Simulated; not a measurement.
**NaF: single-point calculation**

NaF (Fm-3m, 2 atoms in the cell), computed with DFT, PBE, plane waves, PAW, no spin polarisation.

The structure derives from an entry of the Crystallography Open Database.

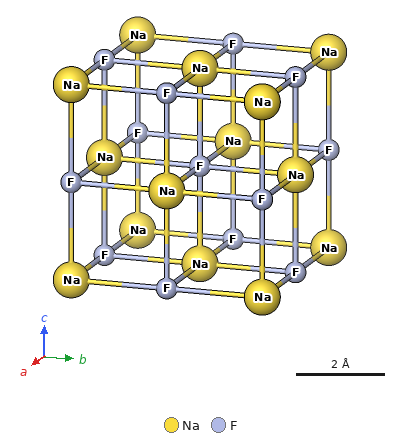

Figure 1. The input geometry (ball-and-stick view of the cell 4 times as large as that of the calculation, set on its symmetry axes, seen slightly off an axis). An atom can appear more than once, as a periodic image.

Results in brief

| quantity | value |
| --- | --- |
| outcome | converged |
| space group (tolerance 0.01 Å) | Fm-3m (225) |
| electrons treated | 16 |
| free energy | −2297.4179 eV |
| Fermi energy | 4.095 eV |
| gap on the k-point mesh | 6.27 eV |
| pressure | 1.70 GPa |
| largest force (length of the vector) | under 0.001 eV/Å |
| hardware | 4 threads of Arm Neoverse V1, 24 GiB of memory available, shared host |
| peak memory | 0.26 GiB |

Remarks

Settings chosen away from the usual ones: basis.ecutwfc = "29.4 Ry". Warnings of the run: the cutoff is below the recommended one.

The input
```yaml
crystal:
  lattice:
    - [0.0, 2.3233012604, 2.3233012604]
    - [2.3233012604, 0.0, 2.3233012604]
    - [2.3233012604, 2.3233012604, 0.0]
  atoms:
    - { symbol: Na, position: [0.0, 0.0, 0.0] }
    - { symbol: F, position: [0.5, 0.5, 0.5] }
basis:
  ecutwfc: "29.4 Ry"
  ecutrho_ratio: 4
kpoints:
  mp_grid: { grid: [8, 8, 8] }
hamiltonian:
  xc: pbe
scf:
  occupations: { method: gaussian, width: 0.05 }
output:
  forces: true
  stress: true
  write_density: true
  write_potential: true
  elf: true
  volumetric_format: npy
```

Launch command:
```bash
dft run input.yaml --threads 4 --pin off --max-ram 8192MiB --backend cpu --events-out ev --progress --plain --runs-dir out
```

Output
```
Warning: basis.ecutwfc = 400.00737781602356 eV is below the records' recommended 420 eV, and the density's cutoff is lower with it unless basis.ecutrho_ratio is high enough to keep the records' density cutoff: compare with a run at a higher cutoff
Warning: basis.ecutrho_ratio = 4 (ecutrho = 1600.0295112640943 eV) is below the records' recommended 1680 eV
Engine: dft, aarch64-unknown-linux-gnu
Pseudopotentials: kind: paw
Pseudopotential: Na, paw, valence charge 9, recommended cutoff 420 eV (normal), Na.paw
Pseudopotential: F, paw, valence charge 7, recommended cutoff 420 eV (normal), F.paw
Functional definition: PBE
  parameter kappa = 0.804
  parameter beta = 0.06672455060314922
  exchange = pbe_x(kappa = kappa, mu = beta*pi^2/3)
  correlation = pbe_c(beta = beta)
Crystal: 2 atoms, lattice volume = 25.081 Å³
Basis set: ecut = 400.00737781602356 eV, 459 PW (Γ), exchange–correlation on 48×48×48 points (8 copies of the dense FFT grid, shifted against one another)
Bands: 12, of which v1, the nominal top of the filled ones, is band 8 counted from 1 (7 counted from 0)
Symmetry: 48 space group operations
Space group: Fm-3m (ITA 225), of the structure as read, at distance tolerance 2.9e-5 Å
k-points: 29 of 512
Non-local potential: Na, projectors of the file, l = 0: 3, l = 1: 2, l = 2: 1
Non-local potential: F, projectors of the file, l = 0: 2, l = 1: 2, l = 2: 1
PAW form: soft (Blöchl's): semilocal exchange-correlation on the pseudo side does not see the compensation charge
PAW one-centre angular grid: Na, 110 points (default); XC on 64 Gauss nodes
PAW one-centre angular grid: F, 110 points (default); XC on 64 Gauss nodes
Initial density: superposition of atomic densities (neutral atoms: chi_scale 0, normalization atom), corrected by the library's trained network
Initial wavefunctions: pseudopotential atomic-orbital guess
Functional: x = pbe(κ = 0.804, μ = 0.2195149727645171), c = pbe(β = 0.06672455060314922)
SCF iter   1: F=—  HF=-2297.418194 eV  |F-HF|=—  |Δ(HF+E_count)|=         —  Δρ=1.00e-3  dr2=9.14e-5  ethr=1.77e-3  ⟨swp⟩=5.2  Hψ=1921  notcnv=0
preconditioner: auto → none  [insulator: Δε(μ)=6.264 eV  Ē_g=26.346 eV  σ=0.050 eV  W_gap=1.00  n_scr=8 (ndim 8)  ℏωp=27.7 eV  f_vac=0.108  D(μ)=0.00/eV (n_scr^D=0)  ε∞_Penn≈2.1]
SCF iter   2: F=—  HF=-2297.417880 eV  |F-HF|=—  |Δ(HF+E_count)|=   3.15e-4  Δρ=1.05e-3  dr2=1.13e-4  ethr=5.71e-7  ⟨swp⟩=2.2  Hψ=827  notcnv=0
SCF iter   3: F=—  HF=-2297.417872 eV  |F-HF|=—  |Δ(HF+E_count)|=   7.79e-6  Δρ=3.16e-4  dr2=3.60e-6  ethr=5.71e-7  ⟨swp⟩=2.0  Hψ=436  notcnv=0
SCF iter   4: F=—  HF=-2297.417897 eV  |F-HF|=—  |Δ(HF+E_count)|=   2.53e-5  Δρ=1.14e-4  dr2=1.80e-6  ethr=2.25e-8  ⟨swp⟩=2.0  Hψ=580  notcnv=0
SCF iter   5: F=—  HF=-2297.417899 eV  |F-HF|=—  |Δ(HF+E_count)|=   1.61e-6  Δρ=6.24e-5  dr2=6.14e-7  ethr=1.12e-8  ⟨swp⟩=1.0  Hψ=348  notcnv=0
SCF iter   6: F=-2297.417899 eV  HF=-2297.417899 eV  |F-HF|=1.18e-8  |Δ(HF+E_count)|=   1.24e-7  Δρ=9.29e-6  dr2=1.38e-8  ethr=6.25e-10  ⟨swp⟩=5.5  Hψ=1816  notcnv=0
SCF 1 converged in 6 iterations: F = -2297.417899 eV  dr2 = 1.38e-8
  greatest PAW one-centre occupation: 0.999 electrons in one spin orbital (limit 2), on the Na atom at site 0 (counted from 0), in its partial waves of l = 0
SCF converged after 6 iterations
Free energy (F): -2297.417899 eV
Harris-Foulkes:  -2297.417899 eV  (|F-HF|=1.18e-8)
Internal energy: -2297.417899 eV  (E = F + TS)
E sigma→0 (E₀):  -2297.417899 eV
Fermi energy:    4.094679 eV
--- Per-component energies (eV) ---
  E_band       = -234.571942
  E_kinetic    = 329.424302
  E_local      = -1697.806152  (includes V_loc(G=0)·N_el)
  E_nonlocal   = 188.473898
  E_hartree    = 602.604247
  E_xc         = -120.247544
  E_vxc        = -154.243327  (∫ρ·V_xc dr)
  E_paw        = -463.574653  (= ΣΔE_a)
  E_vpaw       = -105.627225  (= ΣTr[D̂ρ^β])
  E_aug_tail   = 0.002007  (compensation charges beyond the density's cutoff)
  E_ewald      = -1136.294004
  E_smearing   = -0.000000  (= −TS)
  E_closure    = -0.000000  (closes the sum)
  Σ components = -2297.417899   (vs F -2297.417899, Δ=0.00e0)
--- Forces (eV/Å), atoms counted from 1 ---
  atom   1  Na    -0.00000000     0.00000000    -0.00000000
  atom   2  F      0.00000000    -0.00000000    -0.00000000
  max |Σ_I F_I| component: 4.01e-29 eV/Å
--- Stress (GPa, compression-positive) ---
        1.699710      -0.000000      -0.000000
       -0.000000       1.699710       0.000000
        0.000000      -0.000000       1.699710
  P = ⅓ Tr σ = 1.6997 GPa (16.997 kbar)
--- Band table (eV; the first three rows and the last of 29) ---
  k-point 0: bands = ["-46.1441", "-18.1907", "-18.0093", "-18.0093", "-18.0093", "0.9595", "0.9595", "0.9595", "7.2294", "19.8902", "19.8902", "19.8902"]
  k-point 1: bands = ["-46.1423", "-18.4058", "-18.0110", "-18.0110", "-17.7760", "0.6680", "0.9221", "0.9221", "7.7710", "18.1594", "20.1236", "20.1236"]
  k-point 2: bands = ["-46.1378", "-18.6347", "-18.0152", "-18.0152", "-17.5024", "0.0760", "0.8332", "0.8332", "9.0817", "16.0676", "20.6346", "20.6346"]
  k-point 28: bands = ["-46.1276", "-18.4473", "-18.1026", "-18.1026", "-17.5343", "0.0968", "0.0968", "0.3965", "14.1298", "14.1298", "16.0903", "17.7423"]
```

File rho_z.tsv
```
# z_ang	rho[e/angstrom^3]
# format = dft-planar-average/11
# lattice	0.000000000	2.323301260	2.323301260
# lattice	2.323301260	0.000000000	2.323301260
# lattice	2.323301260	2.323301260	0.000000000
# sites	2
# site	11	0.000000000	0.000000000	0.000000000
# site	9	2.323301260	2.323301260	2.323301260
0.000000	1.231257e0
0.136902	1.148642e0
0.273804	9.296753e-1
0.410706	6.502839e-1
0.547607	4.047088e-1
0.684509	2.611716e-1
0.821411	2.291239e-1
0.958313	2.815964e-1
1.095215	4.003097e-1
1.232117	5.731254e-1
1.369018	7.635822e-1
1.505920	9.127641e-1
1.642822	9.691103e-1
1.779724	9.127641e-1
1.916626	7.635822e-1
2.053528	5.731254e-1
2.190429	4.003097e-1
2.327331	2.815964e-1
2.464233	2.291239e-1
2.601135	2.611716e-1
2.738037	4.047088e-1
2.874939	6.502839e-1
3.011840	9.296753e-1
3.148742	1.148642e0
```

File v_z.tsv
```
# z_ang	v_es[eV]	v_tot[eV]
# format = dft-planar-average/11
# xc	pbe
# density_cutoff_ev	1600.0295112640943
# datasets	Na=:simpson_from_first_knot:soft	F=:simpson_from_first_knot:soft
# lattice	0.000000000	2.323301260	2.323301260
# lattice	2.323301260	0.000000000	2.323301260
# lattice	2.323301260	2.323301260	0.000000000
# sites	2
# site	11	0.000000000	0.000000000	0.000000000
# site	9	2.323301260	2.323301260	2.323301260
0.000000	-2.281112e0	-1.049184e1
0.136902	-1.867472e0	-1.006938e1
0.273804	-7.282576e-1	-8.904738e0
0.410706	9.044893e-1	-7.232864e0
0.547607	2.647503e0	-5.442265e0
0.684509	4.196095e0	-3.869791e0
0.821411	4.959313e0	-3.192575e0
0.958313	4.645084e0	-3.775916e0
1.095215	3.839139e0	-4.984739e0
1.232117	2.972944e0	-6.255758e0
1.369018	2.231371e0	-7.327714e0
1.505920	1.767433e0	-8.026792e0
1.642822	1.624786e0	-8.260432e0
1.779724	1.767433e0	-8.026792e0
1.916626	2.231371e0	-7.327714e0
2.053528	2.972944e0	-6.255758e0
2.190429	3.839139e0	-4.984739e0
2.327331	4.645084e0	-3.775916e0
2.464233	4.959313e0	-3.192575e0
2.601135	4.196095e0	-3.869791e0
2.738037	2.647503e0	-5.442265e0
2.874939	9.044893e-1	-7.232864e0
3.011840	-7.282576e-1	-8.904738e0
3.148742	-1.867472e0	-1.006938e1
```

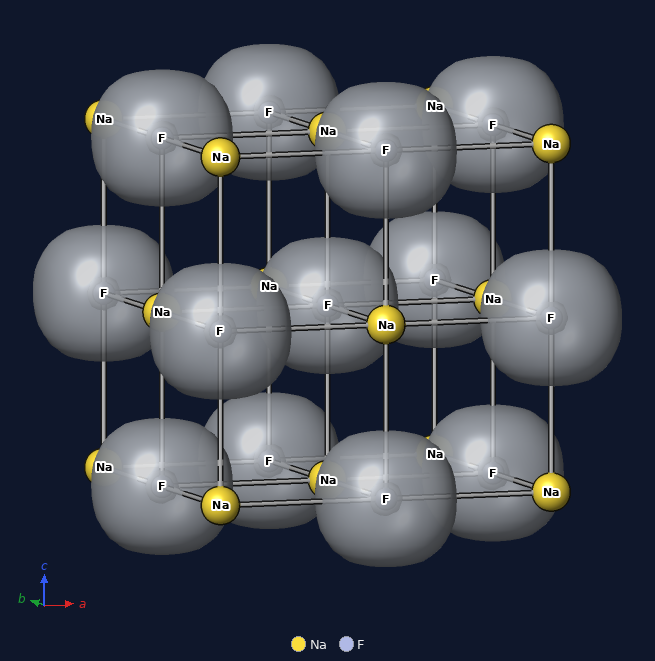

Figure 2. Isosurface of the ELF at 0.6 (grey), seen slightly off an axis. Only the valence region is drawn (cores and ρ < 0.01 e/Å³ removed). Sticks mark near contacts. The outline is the cell set on symmetry axes. Along the contacts the grid gives the following. Na–F (2.32 Å): the ELF is about 0.05 at the midpoint, which marks a closed-shell, largely ionic contact. Core electrons are frozen (PAW), so the fields are smoothed inside the atomic spheres.

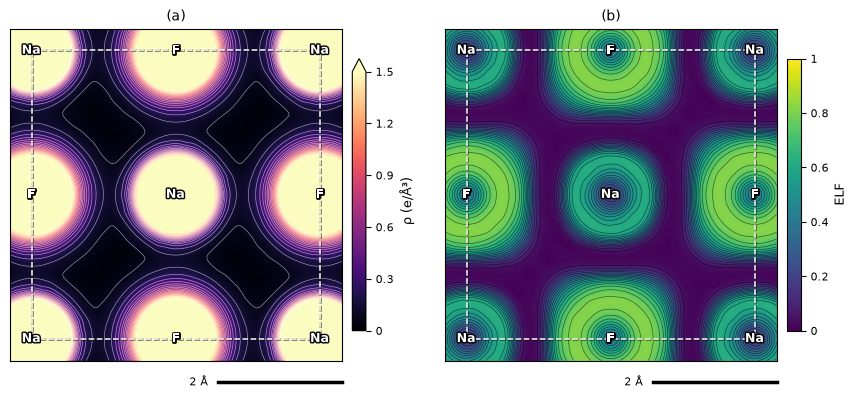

Figure 3. (a) valence charge density (pseudo); (b) electron localisation function on the (100) plane of the conventional cell. Away from the nuclei the density in this plane falls to 0.03 e/Å³ at its lowest. The strong features right at Na lie inside the PAW spheres (semicore, d or f shells) and say nothing about bonding.

The run behind this (2 atoms in its input) took 0.38 s of wall time on 4 threads of Arm Neoverse V1. The machine was shared, and the program was a development build.
